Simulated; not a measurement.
## ZrO2 (Cubic zirconia, Fm-3m): ε∞ across the axis, mean against strain, fitted and tested on a withheld row

The database entry behind the starting cell differs from later determinations by our own check (about 0.5 % short), so it need not match the best structure at ambient conditions.

System: ZrO2 (Cubic zirconia, Fm-3m), 2 O and 1 Zr in the cell. From the study “ZrO2 (Cubic zirconia, Fm-3m) under uniaxial strain along [001]”.

Method: DFT LDA, scalar-relativistic, plane waves, PAW; PAW set soft_1. Settings shared by all rows: cutoff 420 eV, 8×8×8 k-mesh. The PAW files were made for PBE; the program adapts parts of them to the functional of the run, but their partial waves stay those of PBE, an approximation that was not tested in this session. Only the zone centre was solved, so an instability at another wavevector cannot show here.

Stress is positive in compression; energies are extrapolated to zero smearing, and E0 is that at rest; the edges not held and the atoms are relaxed in each cell.

Computed values, one withheld:

| strain (%) | ε∞ across the axis, mean |
| --- | --- |
| -4 | 5.9142 |
| -3 | ? |
| -2 | 5.8493 |
| -1 | 5.8232 |
| 0 | 5.8014 |
| 1 | 5.7831 |
| 2 | 5.7690 |
| 3 | 5.7589 |
| 4 | 5.7530 |

**Question.** What ε∞ across the axis, mean should the row at strain = -3 % hold? Fit a suitable law to the other rows.

**Law.** No simple law fixes how ε∞ follows the strain; it is smooth while the state stays the same, so a cubic is fitted. In symbols, ε∞ = c0 + c1 x + c2 x² + c3 x³, x in %.

**Fit.** Least squares on 8 rows gives c0 = 5.80115, c1 = -0.020071, c2 = 0.0020243 and c3 = -5.2366e-6.

| strain (%) | computed | fit | computed − fit |
| --- | --- | --- | --- |
| -4 | 5.9142 | 5.91416 | 0.00004 |
| -2 | 5.8493 | 5.84943 | -0.00013 |
| -1 | 5.8232 | 5.82325 | -0.00005 |
| 0 | 5.8014 | 5.80115 | 0.00025 |
| 1 | 5.7831 | 5.78310 | 0.00000 |
| 2 | 5.7690 | 5.76906 | -0.00006 |
| 3 | 5.7589 | 5.75901 | -0.00011 |
| 4 | 5.7530 | 5.75292 | 0.00008 |

At zero strain ε∞ changes by -0.346 % for each percent of strain.

**Prediction.** At strain = -3 % the law predicts 5.87972. The computed value is 5.8796, 0.00012 below the prediction (under 0.1 % of it). The row lies between fitted rows, so this is an interpolation. The miss is about equal to the rms residual of the fit, 0.00012.

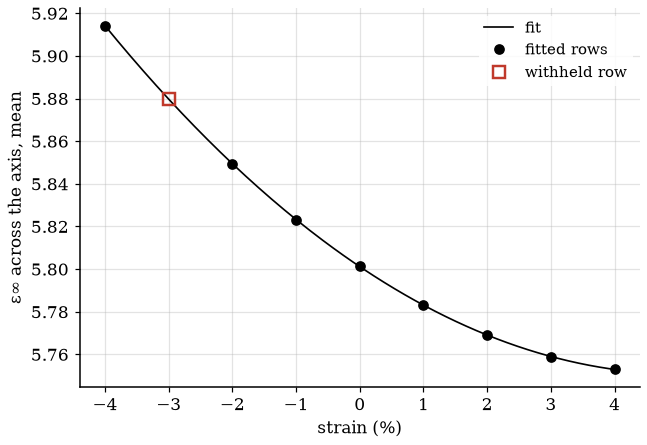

The rows, the fitted law and the withheld row.

Wall times in the study that this comes from, which may hold more runs than are used here (LDA, ZrO2, 3 atoms, k-mesh 8×8×8, cutoff 420 eV), all on 4 threads of Intel Xeon at 2.50GHz (Skylake/Cascade Lake), shared host:

| run | runs | wall time |
| --- | --- | --- |
| cell relaxation | 10 | 5.7 to 20 s each |
| DFPT phonons | 9 | 31 to 95 s each |

[Hosts, paths, dates, database ids (printed as entryN), source tags and the programs' standing remarks are cut or masked in the printed files.]
